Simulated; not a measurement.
# LiAgC: what a guessed cell relaxes into, part 2 of 4

Aim: relax a trial structure of LiAgC and see where it ends.

DFT PBE, scalar-relativistic, plane waves, PAW. The steps go on from the part before.

### Step 3. Coarse relaxation

Input file input.yaml:

```yaml
crystal:
  lattice:
    - [3.15473518, 0.0, 0.0]
    - [-1.57736759, 2.73208081, 0.0]
    - [0.0, 0.0, 4.37387103]
  atoms:
    - { symbol: Li, position: [0.0, 0.0, 0.01286765] }
    - { symbol: Ag, position: [0.66666667, 0.33333333, 0.74930966] }
    - { symbol: C, position: [0.33333333, 0.66666667, 0.23782268] }
basis:
  ecutwfc: 420
kpoints:
  mp_grid: { grid: [6, 6, 4] }
hamiltonian:
  xc: pbe
scf:
  occupations: { method: gaussian, width: 0.1 }
  lower_state_search: "off"
output:
  forces: true
  stress: true
  eigenvalues: true
relax:
  adjacent_minimum: "off"
  f_tol: 0.04
  max_steps: 70
  cell: { stress_tol: 0.4 }
```

Launch:

```
> dft run input.yaml --threads 1 --pin off --max-ram 2560MiB --backend cpu --events-out ev --progress --plain --runs-dir out
```

Output:

```text
Warning: RAYON_NUM_THREADS=1 ignored (pool sized by the plan → 1); use --threads N
Engine: dft, aarch64-unknown-linux-gnu
Pseudopotentials: kind: paw
Pseudopotential: Li, paw, valence charge 3, recommended cutoff 420 eV (normal), Li.paw
Pseudopotential: Ag, paw, valence charge 19, recommended cutoff 420 eV (normal), Ag.paw
Pseudopotential: C, paw, valence charge 4, recommended cutoff 420 eV (normal), C.paw
Functional definition: PBE
  parameter kappa = 0.804
  parameter beta = 0.06672455060314922
  exchange = pbe_x(kappa = kappa, mu = beta*pi^2/3)
  correlation = pbe_c(beta = beta)
Crystal: 3 atoms, lattice volume = 37.698 Å³
Basis set: ecut = 420 eV, 723 PW (Γ), exchange–correlation on 48×48×60 points (8 copies of the dense FFT grid, shifted against one another)
Bands: 17, of which v1, the nominal top of the filled ones, is band 13 counted from 1 (12 counted from 0)
Symmetry: 6 space group operations
Space group: P3m1 (ITA 156), of the structure as read, at distance tolerance 3.4e-5 Å
k-points: 24 of 144 (time reversal used)
Non-local potential: Li, projectors of the file, l = 0: 3, l = 1: 2, l = 2: 1
Non-local potential: Ag, projectors of the file, l = 0: 3, l = 1: 2, l = 2: 2, l = 3: 1
Non-local potential: C, projectors of the file, l = 0: 2, l = 1: 2, l = 2: 1
PAW form: soft (Blöchl's): semilocal exchange-correlation on the pseudo side does not see the compensation charge
PAW one-centre angular grid: Li, 110 points (default); XC on 64 Gauss nodes
PAW one-centre angular grid: Ag, 590 points (default); XC on 64 Gauss nodes
PAW one-centre angular grid: C, 110 points (default); XC on 64 Gauss nodes
Initial density: superposition of atomic densities (neutral atoms: chi_scale 0, normalization atom), corrected by the library's trained network
Initial wavefunctions: pseudopotential atomic-orbital guess
Functional: x = pbe(κ = 0.804, μ = 0.2195149727645171), c = pbe(β = 0.06672455060314922)
SCF iter   1: F=—  HF=-8040.596497 eV  |F-HF|=—  |Δ(HF+E_count)|=         —  Δρ=6.35e-3  dr2=1.64e-2  ethr=1.77e-3  ⟨swp⟩=4.5  Hψ=1698  notcnv=0
preconditioner: auto → none  [insulator: Δε(μ)=0.246 eV  Ē_g=9.069 eV  σ=0.100 eV  W_gap=0.63  n_scr=8 (ndim 8)  ℏωp=24.2 eV  f_vac=0.000  D(μ)=1.43/eV (n_scr^D=8)  ε∞_Penn≈8.1]
SCF iter   2: F=—  HF=-8040.592761 eV  |F-HF|=—  |Δ(HF+E_count)|=   3.74e-3  Δρ=1.86e-3  dr2=1.11e-3  ethr=6.32e-5  ⟨swp⟩=2.4  Hψ=777  notcnv=0
SCF iter   3: F=—  HF=-8040.592588 eV  |F-HF|=—  |Δ(HF+E_count)|=   1.72e-4  Δρ=7.66e-4  dr2=1.58e-4  ethr=4.25e-6  ⟨swp⟩=2.0  Hψ=572  notcnv=0
SCF iter   4: F=—  HF=-8040.592600 eV  |F-HF|=—  |Δ(HF+E_count)|=   1.21e-5  Δρ=2.03e-4  dr2=9.59e-6  ethr=6.06e-7  ⟨swp⟩=2.2  Hψ=552  notcnv=0
SCF iter   5: F=—  HF=-8040.592602 eV  |F-HF|=—  |Δ(HF+E_count)|=   1.74e-6  Δρ=4.30e-5  dr2=3.58e-7  ethr=3.69e-8  ⟨swp⟩=2.0  Hψ=582  notcnv=0
SCF iter   6: F=-8040.592602 eV  HF=-8040.592602 eV  |F-HF|=1.02e-8  |Δ(HF+E_count)|=   2.77e-7  Δρ=1.16e-5  dr2=2.87e-8  ethr=3.85e-10  ⟨swp⟩=5.4  Hψ=1714  notcnv=0
SCF 1 converged in 6 iterations: F = -8040.592602 eV  dr2 = 2.87e-8
relax step   1: F+E_penalty+E_count = -8040.59260228 eV  Δ(F+E_penalty+E_count) = +0.000e0 eV  max|allowed force component| = 3.192e0 eV/Å  Δτ_max = 0.0000 Å  P = +7.494 GPa  Ω = 37.698 Å³  (6 SCF iters, dr2 threshold 1.00e-7 eV, accepted)
Crystal: 3 atoms, lattice volume = 36.446 Å³
Basis set: ecut = 420 eV, 721 PW (Γ), exchange–correlation on 48×48×60 points (8 copies of the dense FFT grid, shifted against one another)
Initial density: handed on by an earlier stage of this run
Initial wavefunctions: those handed on with the density
iter 1 solved again at ethr=3.94e-4 eV; its pass at ethr=3.10e-3 eV (dr2=1.02e-1 eV) is discarded
SCF iter   1: F=—  HF=-8041.346823 eV  |F-HF|=—  |Δ(HF+E_count)|=         —  Δρ=1.42e-2  dr2=1.02e-1  ethr=3.94e-4  ⟨swp⟩=1.0  Hψ=2300  notcnv=0
preconditioner: auto → none  [metal: Δε(μ)=0.090 eV  Ē_g=9.098 eV  σ=0.100 eV  W_gap=0.48  n_scr=8 (ndim 8)  ℏωp=24.6 eV  f_vac=0.000  D(μ)=1.13/eV (n_scr^D=8)]
SCF iter   2: F=—  HF=-8041.326373 eV  |F-HF|=—  |Δ(HF+E_count)|=   2.04e-2  Δρ=4.52e-3  dr2=7.14e-3  ethr=3.94e-4  ⟨swp⟩=2.0  Hψ=518  notcnv=0
SCF iter   3: F=—  HF=-8041.325605 eV  |F-HF|=—  |Δ(HF+E_count)|=   7.68e-4  Δρ=1.04e-3  dr2=2.42e-4  ethr=2.74e-5  ⟨swp⟩=1.2  Hψ=581  notcnv=0
SCF iter   4: F=—  HF=-8041.325636 eV  |F-HF|=—  |Δ(HF+E_count)|=   3.04e-5  Δρ=3.53e-4  dr2=4.20e-5  ethr=9.31e-7  ⟨swp⟩=2.0  Hψ=580  notcnv=0
SCF iter   5: F=—  HF=-8041.325632 eV  |F-HF|=—  |Δ(HF+E_count)|=   3.17e-6  Δρ=7.29e-5  dr2=1.07e-6  ethr=1.62e-7  ⟨swp⟩=2.0  Hψ=573  notcnv=0
SCF iter   6: F=-8041.325633 eV  HF=-8041.325633 eV  |F-HF|=2.27e-9  |Δ(HF+E_count)|=   4.49e-7  Δρ=1.14e-5  dr2=2.68e-8  ethr=1.15e-9  ⟨swp⟩=5.2  Hψ=1823  notcnv=0
SCF 2 converged in 6 iterations: F = -8041.325633 eV  dr2 = 2.68e-8
relax step   2: F+E_penalty+E_count = -8041.32563285 eV  Δ(F+E_penalty+E_count) = -7.330e-1 eV  max|allowed force component| = 2.640e0 eV/Å  Δτ_max = 0.1597 Å  P = +4.649 GPa  Ω = 36.446 Å³  energy of the carried Pulay correction = +1.170e-3 eV  (6 SCF iters, dr2 threshold 3.00e-7 eV, accepted)
Crystal: 3 atoms, lattice volume = 36.060 Å³
iter 1 solved again at ethr=9.58e-4 eV; its pass at ethr=3.10e-3 eV (dr2=2.49e-1 eV) is discarded
SCF iter   1: F=—  HF=-8042.033119 eV  |F-HF|=—  |Δ(HF+E_count)|=         —  Δρ=2.15e-2  dr2=2.50e-1  ethr=9.58e-4  ⟨swp⟩=1.0  Hψ=2388  notcnv=0
preconditioner: auto → none  [metal: Δε(μ)=0.018 eV  Ē_g=9.308 eV  σ=0.100 eV  W_gap=0.10  n_scr=8 (ndim 8)  ℏωp=24.7 eV  f_vac=0.000  D(μ)=1.93/eV (n_scr^D=22)]
SCF iter   2: F=—  HF=-8041.987831 eV  |F-HF|=—  |Δ(HF+E_count)|=   4.53e-2  Δρ=7.10e-3  dr2=2.05e-2  ethr=9.58e-4  ⟨swp⟩=2.1  Hψ=519  notcnv=0
SCF iter   3: F=—  HF=-8041.984574 eV  |F-HF|=—  |Δ(HF+E_count)|=   3.26e-3  Δρ=1.90e-3  dr2=1.37e-3  ethr=7.88e-5  ⟨swp⟩=1.1  Hψ=596  notcnv=0
SCF iter   4: F=—  HF=-8041.984387 eV  |F-HF|=—  |Δ(HF+E_count)|=   1.87e-4  Δρ=5.53e-4  dr2=5.49e-5  ethr=5.26e-6  ⟨swp⟩=2.5  Hψ=590  notcnv=0
SCF iter   5: F=—  HF=-8041.984400 eV  |F-HF|=—  |Δ(HF+E_count)|=   1.26e-5  Δρ=1.04e-4  dr2=1.83e-6  ethr=2.11e-7  ⟨swp⟩=2.4  Hψ=576  notcnv=0
SCF iter   6: F=-8041.984401 eV  HF=-8041.984401 eV  |F-HF|=9.64e-9  |Δ(HF+E_count)|=   1.21e-6  Δρ=2.13e-5  dr2=8.14e-8  ethr=1.15e-9  ⟨swp⟩=5.3  Hψ=1862  notcnv=0
SCF 3 converged in 6 iterations: F = -8041.984401 eV  dr2 = 8.14e-8
relax step   3: F+E_penalty+E_count = -8041.98440109 eV  Δ(F+E_penalty+E_count) = -6.588e-1 eV  max|allowed force component| = 2.051e0 eV/Å  Δτ_max = 0.1947 Å  P = +2.892 GPa  Ω = 36.060 Å³  energy of the carried Pulay correction = +1.539e-3 eV  (6 SCF iters, dr2 threshold 3.00e-7 eV, accepted)
[... from here on, the SCF cycles and remarks between the steps are left out ...]
relax step   4: F+E_penalty+E_count = -8042.47577329 eV  Δ(F+E_penalty+E_count) = -4.914e-1 eV  max|allowed force component| = 1.333e0 eV/Å  Δτ_max = 0.1982 Å  P = +4.545 GPa  Ω = 36.013 Å³  energy of the carried Pulay correction = +1.584e-3 eV  (6 SCF iters, dr2 threshold 3.00e-7 eV, accepted)
relax step   5: F+E_penalty+E_count = -8042.72253058 eV  Δ(F+E_penalty+E_count) = -2.468e-1 eV  max|allowed force component| = 1.010e0 eV/Å  Δτ_max = 0.1261 Å  P = -0.399 GPa  Ω = 39.574 Å³  energy of the carried Pulay correction = -1.682e-3 eV  (6 SCF iters, dr2 threshold 3.00e-7 eV, accepted)
relax step   6: F+E_penalty+E_count = -8042.83658809 eV  Δ(F+E_penalty+E_count) = -1.141e-1 eV  max|allowed force component| = 5.487e-1 eV/Å  Δτ_max = 0.1947 Å  P = +7.711 GPa  Ω = 39.884 Å³  energy of the carried Pulay correction = -1.952e-3 eV  (6 SCF iters, dr2 threshold 3.00e-7 eV, accepted)
relax step   7: F+E_penalty+E_count = -8042.90965446 eV  Δ(F+E_penalty+E_count) = -7.307e-2 eV  max|allowed force component| = 1.113e-1 eV/Å  Δτ_max = 0.0111 Å  P = -0.311 GPa  Ω = 43.304 Å³  energy of the carried Pulay correction = -4.796e-3 eV  (6 SCF iters, dr2 threshold 3.00e-7 eV, accepted)
relax step   8: F+E_penalty+E_count = -8042.91118478 eV  Δ(F+E_penalty+E_count) = -1.530e-3 eV  max|allowed force component| = 3.583e-2 eV/Å  Δτ_max = 0.0163 Å  P = -0.128 GPa  Ω = 43.495 Å³  energy of the carried Pulay correction = -4.948e-3 eV  (6 SCF iters, dr2 threshold 3.00e-7 eV, accepted)
relax step   9: F+E_penalty+E_count = -8042.91465616 eV  Δ(F+E_penalty+E_count) = -3.471e-3 eV  max|allowed force component| = 4.288e-3 eV/Å  Δτ_max = 0.0211 Å  P = -0.027 GPa  Ω = 43.472 Å³  energy of the carried Pulay correction = -4.929e-3 eV  (6 SCF iters, dr2 threshold 3.00e-7 eV, accepted)
relax step  10: F+E_penalty+E_count = -8042.91741389 eV  Δ(F+E_penalty+E_count) = -2.758e-3 eV  max|allowed force component| = 1.697e-2 eV/Å  Δτ_max = 0.0176 Å  P = -0.149 GPa  Ω = 43.501 Å³  energy of the carried Pulay correction = -4.952e-3 eV  (6 SCF iters, dr2 threshold 3.00e-7 eV, accepted)
relax step  11: F+E_penalty+E_count = -8042.92573989 eV  Δ(F+E_penalty+E_count) = -8.326e-3 eV  max|allowed force component| = 1.573e-2 eV/Å  Δτ_max = 0.0399 Å  P = +0.004 GPa  Ω = 42.918 Å³  energy of the carried Pulay correction = -4.487e-3 eV  (6 SCF iters, dr2 threshold 3.00e-7 eV, accepted)
relax step  12: F+E_penalty+E_count = -8042.93770395 eV  Δ(F+E_penalty+E_count) = -1.196e-2 eV  max|allowed force component| = 1.100e-1 eV/Å  Δτ_max = 0.0784 Å  P = -0.708 GPa  Ω = 42.205 Å³  energy of the carried Pulay correction = -3.908e-3 eV  (6 SCF iters, dr2 threshold 3.00e-7 eV, accepted)
relax step  13: F+E_penalty+E_count = -8042.94051038 eV  Δ(F+E_penalty+E_count) = -2.806e-3 eV  max|allowed force component| = 1.417e-1 eV/Å  Δτ_max = 0.0925 Å  P = -1.024 GPa  Ω = 41.057 Å³  energy of the carried Pulay correction = -2.955e-3 eV  (6 SCF iters, dr2 threshold 3.00e-7 eV, accepted)
relax step  14: F+E_penalty+E_count = -8042.94477271 eV  Δ(F+E_penalty+E_count) = -4.262e-3 eV  max|allowed force component| = 1.233e-1 eV/Å  Δτ_max = 0.0190 Å  P = -0.223 GPa  Ω = 40.702 Å³  energy of the carried Pulay correction = -2.655e-3 eV  (6 SCF iters, dr2 threshold 3.00e-7 eV, accepted)
relax step  15: F+E_penalty+E_count = -8042.95289502 eV  Δ(F+E_penalty+E_count) = -8.122e-3 eV  max|allowed force component| = 9.682e-3 eV/Å  Δτ_max = 0.1608 Å  P = -0.730 GPa  Ω = 41.642 Å³  energy of the carried Pulay correction = -3.444e-3 eV  (6 SCF iters, dr2 threshold 3.00e-7 eV, accepted)
relax step  16: F+E_penalty+E_count = -8042.95750747 eV  Δ(F+E_penalty+E_count) = -4.612e-3 eV  max|allowed force component| = 3.729e-2 eV/Å  Δτ_max = 0.1149 Å  P = -0.795 GPa  Ω = 40.052 Å³  energy of the carried Pulay correction = -2.098e-3 eV  (6 SCF iters, dr2 threshold 3.00e-7 eV, accepted)
relax step  17: F+E_penalty+E_count = -8042.96097180 eV  Δ(F+E_penalty+E_count) = -3.464e-3 eV  max|allowed force component| = 3.545e-3 eV/Å  Δτ_max = 0.0213 Å  P = +0.101 GPa  Ω = 40.192 Å³  energy of the carried Pulay correction = -2.219e-3 eV  (6 SCF iters, dr2 threshold 3.00e-7 eV, accepted)
relax step  18: F+E_penalty+E_count = -8043.00336975 eV  Δ(F+E_penalty+E_count) = -4.240e-2 eV  max|allowed force component| = 4.161e-3 eV/Å  Δτ_max = 0.0000 Å  P = +1.414 GPa  Ω = 40.192 Å³  stress off target by 2.05e0 GPa  SCF on the basis re-selected at this cell (its energy is not comparable with the rows above)  (6 SCF iters)
relax step  19: F+E_penalty+E_count = -8043.00677763 eV  Δ(F+E_penalty+E_count) = -3.408e-3 eV  max|allowed force component| = 2.322e-3 eV/Å  Δτ_max = 0.0088 Å  P = +0.234 GPa  Ω = 40.404 Å³  energy of the carried Pulay correction = -2.623e-4 eV  (6 SCF iters, dr2 threshold 3.00e-7 eV, accepted)
iter 1 solved again at ethr=3.92e-8 eV; its pass at ethr=3.10e-3 eV (dr2=1.02e-5 eV) is discarded
SCF iter   1: F=—  HF=-8043.007058 eV  |F-HF|=—  |Δ(HF+E_count)|=         —  Δρ=5.08e-5  dr2=1.12e-7  ethr=3.92e-8  ⟨swp⟩=3.0  Hψ=2819  notcnv=0
preconditioner: auto → none  [insulator: Δε(μ)=0.160 eV  Ē_g=9.900 eV  σ=0.100 eV  W_gap=0.62  n_scr=8 (ndim 8)  ℏωp=23.4 eV  f_vac=0.000  D(μ)=3.03/eV (n_scr^D=28)  ε∞_Penn≈6.6]
SCF iter   2: F=—  HF=-8043.007083 eV  |F-HF|=—  |Δ(HF+E_count)|=   2.47e-5  Δρ=2.46e-5  dr2=2.15e-8  ethr=4.32e-10  ⟨swp⟩=2.0  Hψ=624  notcnv=0
iter 3 did not close the SCF: its close was put off for the readings that it lacked (scf_convergence_deferred on its scf_iter line)
SCF iter   3: F=-8043.007084 eV  HF=-8043.007084 eV  |F-HF|=1.32e-8  |Δ(HF+E_count)|=   9.36e-7  Δρ=2.96e-6  dr2=3.61e-10  ethr=8.26e-11  ⟨swp⟩=2.0  Hψ=600  notcnv=0
iter 4 did not close the SCF: its close was put off for the readings that it lacked (scf_convergence_deferred on its scf_iter line)
SCF iter   4: F=-8043.007084 eV  HF=-8043.007084 eV  |F-HF|=1.04e-10  |Δ(HF+E_count)|=   1.32e-8  Δρ=3.93e-7  dr2=1.22e-11  ethr=1.39e-12  ⟨swp⟩=2.0  Hψ=602  notcnv=0
iter 5 did not close the SCF: its close was put off for the readings that it lacked (scf_convergence_deferred on its scf_iter line)
SCF iter   5: F=-8043.007084 eV  HF=-8043.007084 eV  |F-HF|=2.73e-12  |Δ(HF+E_count)|=  1.12e-10  Δρ=5.80e-8  dr2=1.10e-12  ethr=1.00e-12  ⟨swp⟩=1.0  Hψ=408  notcnv=0
iter 6 did not close the SCF: its close was put off for the readings that it lacked (scf_convergence_deferred on its scf_iter line)
SCF iter   6: F=-8043.007084 eV  HF=-8043.007084 eV  |F-HF|=1.82e-12  |Δ(HF+E_count)|=  9.09e-13  Δρ=1.26e-8  dr2=2.92e-14  ethr=1.00e-12  ⟨swp⟩=1.0  Hψ=408  notcnv=0
SCF iter   7: F=-8043.007084 eV  HF=-8043.007084 eV  |F-HF|=9.09e-13  |Δ(HF+E_count)|=  9.09e-13  Δρ=2.92e-9  dr2=1.17e-15  ethr=1.00e-12  ⟨swp⟩=1.0  Hψ=912  notcnv=0
SCF 20 converged in 7 iterations: F = -8043.007084 eV  dr2 = 1.17e-15
relax step  20: F+E_penalty+E_count = -8043.00708398 eV  Δ(F+E_penalty+E_count) = -3.064e-4 eV  max|allowed force component| = 2.323e-3 eV/Å  Δτ_max = 0.0000 Å  P = +0.234 GPa  Ω = 40.404 Å³  stress off target by 3.32e-1 GPa  SCF on the basis re-selected at this cell (its energy is not comparable with the rows above)  (7 SCF iters)
basis re-selected at this cell: Δ(F+E_penalty+E_count) = -3.064e-4 eV, ΔP = -0.000 GPa vs the last step (what re-selecting the basis moved, of the pressure what is left beyond the Pulay correction that the steps carried, after the strain that the cell walked since its last selection, with what the two solves' SCF thresholds leave and, on support functions, any second-order correction that the steps lacked; it is no measure of the basis error at this ecutwfc). This SCF's stress stands 3.32e-1 GPa from its target on what of the cell is left free (relax.cell.stress_tol is 4.00e-1 GPa) and its largest allowed force component is 2.32e-3 eV/Å (relax.f_tol is 4.00e-2 eV/Å): within both
SCF converged after 7 iterations
Free energy (F): -8043.007084 eV
Harris-Foulkes:  -8043.007084 eV  (|F-HF|=9.09e-13)
Internal energy: -8042.991930 eV  (E = F + TS)
E sigma→0 (E₀):  -8042.999507 eV
Entropy (-TS):   -0.015154 eV (-5.051 meV/atom)
Fermi energy:    9.509445 eV
--- Per-component energies (eV) ---
  E_band       = -450.409624
  E_kinetic    = 629.431446
  E_local      = -3271.650992  (includes V_loc(G=0)·N_el)
  E_nonlocal   = 71.037334
  E_hartree    = 1426.017641
  E_xc         = -242.343751
  E_vxc        = -306.581322  (∫ρ·V_xc dr)
  E_paw        = -4018.155602  (= ΣΔE_a)
  E_vpaw       = -424.681672  (= ΣTr[D̂ρ^β])
  E_aug_tail   = 0.000300  (compensation charges beyond the density's cutoff)
  E_ewald      = -2637.328308
  E_smearing   = -0.015154  (= −TS)
  E_closure    = -0.000000  (closes the sum)
  Σ components = -8043.007084   (vs F -8043.007084, Δ=0.00e0)
--- Forces (eV/Å), atoms counted from 1 ---
  atom   1  Li     0.00000000    -0.00000000    -0.00059236
  atom   2  Ag    -0.00000000     0.00000000    -0.00173049
  atom   3  C      0.00000000    -0.00000000     0.00232283
  max |Σ_I F_I| component: 2.30e-8 eV/Å
--- Stress (GPa, compression-positive) ---
        0.332354      -0.000000      -0.000000
       -0.000000       0.332354      -0.000000
       -0.000000      -0.000000       0.038175
  P = ⅓ Tr σ = 0.2343 GPa (2.343 kbar)
--- Band table (eV; the first three rows and the last of 24) ---
  k-point 0: bands = ["-83.3678", "-46.8570", "-46.8570", "-46.7222", "-36.5045", "-1.9439", "2.8344", "2.8344", "4.0755", "4.7502", "4.7502", "8.9228", "11.7674", "11.7674", "11.9166", "17.0081", "17.0081"]
  k-point 1: bands = ["-83.3676", "-46.8567", "-46.8567", "-46.7257", "-36.5036", "-1.7463", "2.8806", "2.8806", "4.5105", "4.6151", "4.6151", "7.5130", "11.9065", "11.9065", "12.4256", "16.2759", "17.7844"]
  k-point 2: bands = ["-83.3675", "-46.8565", "-46.8565", "-46.7292", "-36.5027", "-1.5315", "2.9276", "2.9276", "4.4869", "4.4869", "5.5869", "5.7561", "12.0472", "12.0472", "13.1185", "14.7007", "18.8195"]
  k-point 23: bands = ["-83.3672", "-46.8623", "-46.8616", "-46.7284", "-36.5015", "-0.4817", "3.4748", "4.0442", "4.0993", "4.1781", "6.0287", "6.5842", "7.4983", "9.1599", "10.7920", "16.5005", "18.0514"]
--- Relaxed structure (18 steps of the walk, 18 accepted, 2 SCFs on fresh bases) ---
  F+E_penalty+E_count = -8043.00708398 eV   max|allowed force component| = 2.323e-3 eV/Å   (the final SCF, on the basis selected at the relaxed cell)
  cell:  # Å, volume = 40.4044 Å³
    - [3.651823203139863, -3.382434219465441e-33, -4.9528501070743976e-33]
    - [-1.8259116015699315, 3.162571664048582, -1.9174858874930937e-33]
    - [-6.866860879176096e-33, -7.034345290863317e-33, 3.498476395143793]
  atoms:
    - { symbol: Li, position: [1.174965933096606e-33, 9.790715895667926e-35, 0.0008830235660489103] }
    - { symbol: Ag, position: [0.6666666666666666, 0.33333333333333326, 0.500213228269584] }
    - { symbol: C, position: [0.33333333333333326, 0.6666666666666665, 0.4989037381643669] }
```

Wall time 39 s (1 thread of Arm Neoverse V1, shared host); peak memory 0.26 GiB.

Relaxation path:

| step | E - E(step 1) (eV/cell) | largest force component (eV/Å) | pressure (GPa) | volume (Å³) |
| --- | --- | --- | --- | --- |
| 1 | 0.0000 | 3.1922 | 7.49 | 37.70 |
| 2 | -0.7330 | 2.6397 | 4.65 | 36.45 |
| 3 | -1.3918 | 2.0508 | 2.89 | 36.06 |
| 4 | -1.8832 | 1.3329 | 4.54 | 36.01 |
| 5 | -2.1299 | 1.0098 | -0.40 | 39.57 |
| 6 | -2.2440 | 0.5487 | 7.71 | 39.88 |
| 7 | -2.3171 | 0.1113 | -0.31 | 43.30 |
| 8 | -2.3186 | 0.0358 | -0.13 | 43.49 |
| 9 | -2.3221 | 0.0043 | -0.03 | 43.47 |
| 10 | -2.3248 | 0.0170 | -0.15 | 43.50 |
| 11 | -2.3331 | 0.0157 | 0.00 | 42.92 |
| 12 | -2.3451 | 0.1100 | -0.71 | 42.20 |
| 13 | -2.3479 | 0.1417 | -1.02 | 41.06 |
| 14 | -2.3522 | 0.1233 | -0.22 | 40.70 |
| 15 | -2.3603 | 0.0097 | -0.73 | 41.64 |
| 16 | -2.3649 | 0.0373 | -0.80 | 40.05 |
| 17 | -2.3684 | 0.0035 | 0.10 | 40.19 |
| 18 | -2.4108 | 0.0042 | 1.41 | 40.19 |
| 19 | -2.4142 | 0.0023 | 0.23 | 40.40 |
| 20 | -2.4145 | 0.0023 | 0.23 | 40.40 |

Step 1 is the start. Steps 18, 20 each repeat the geometry before them on a plane-wave basis chosen anew, so the energy can jump there without any move.

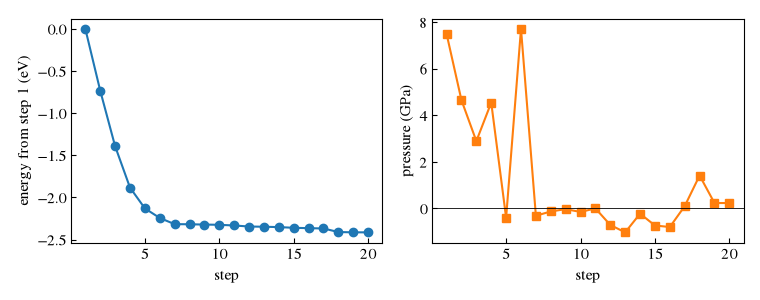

Energy and pressure along the relaxation.

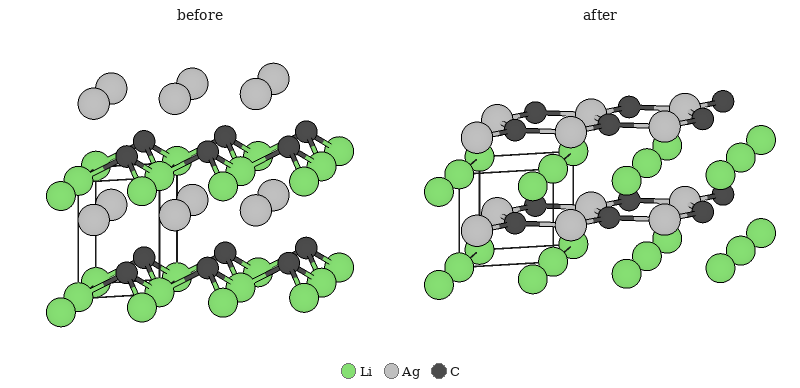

The structure before (left) and after (right) the relaxation, drawn at the same scale.

|  | before | after | change |
| --- | --- | --- | --- |
| a (Å) | 3.155 | 3.652 | +15.8 % |
| b (Å) | 3.155 | 3.652 | +15.8 % |
| c (Å) | 4.374 | 3.498 | -20.0 % |
| volume (Å³/atom) | 12.57 | 13.47 | +7.2 % |
| shortest distance (Å) | 2.070 | 2.108 | +1.8 % |
| space group (0.01 Å) | P3m1 | P3m1 | same |

Forces and stress were held to the start's 6 operations: a distortion of lower symmetry was not tested.

[end of part 2 of 4]
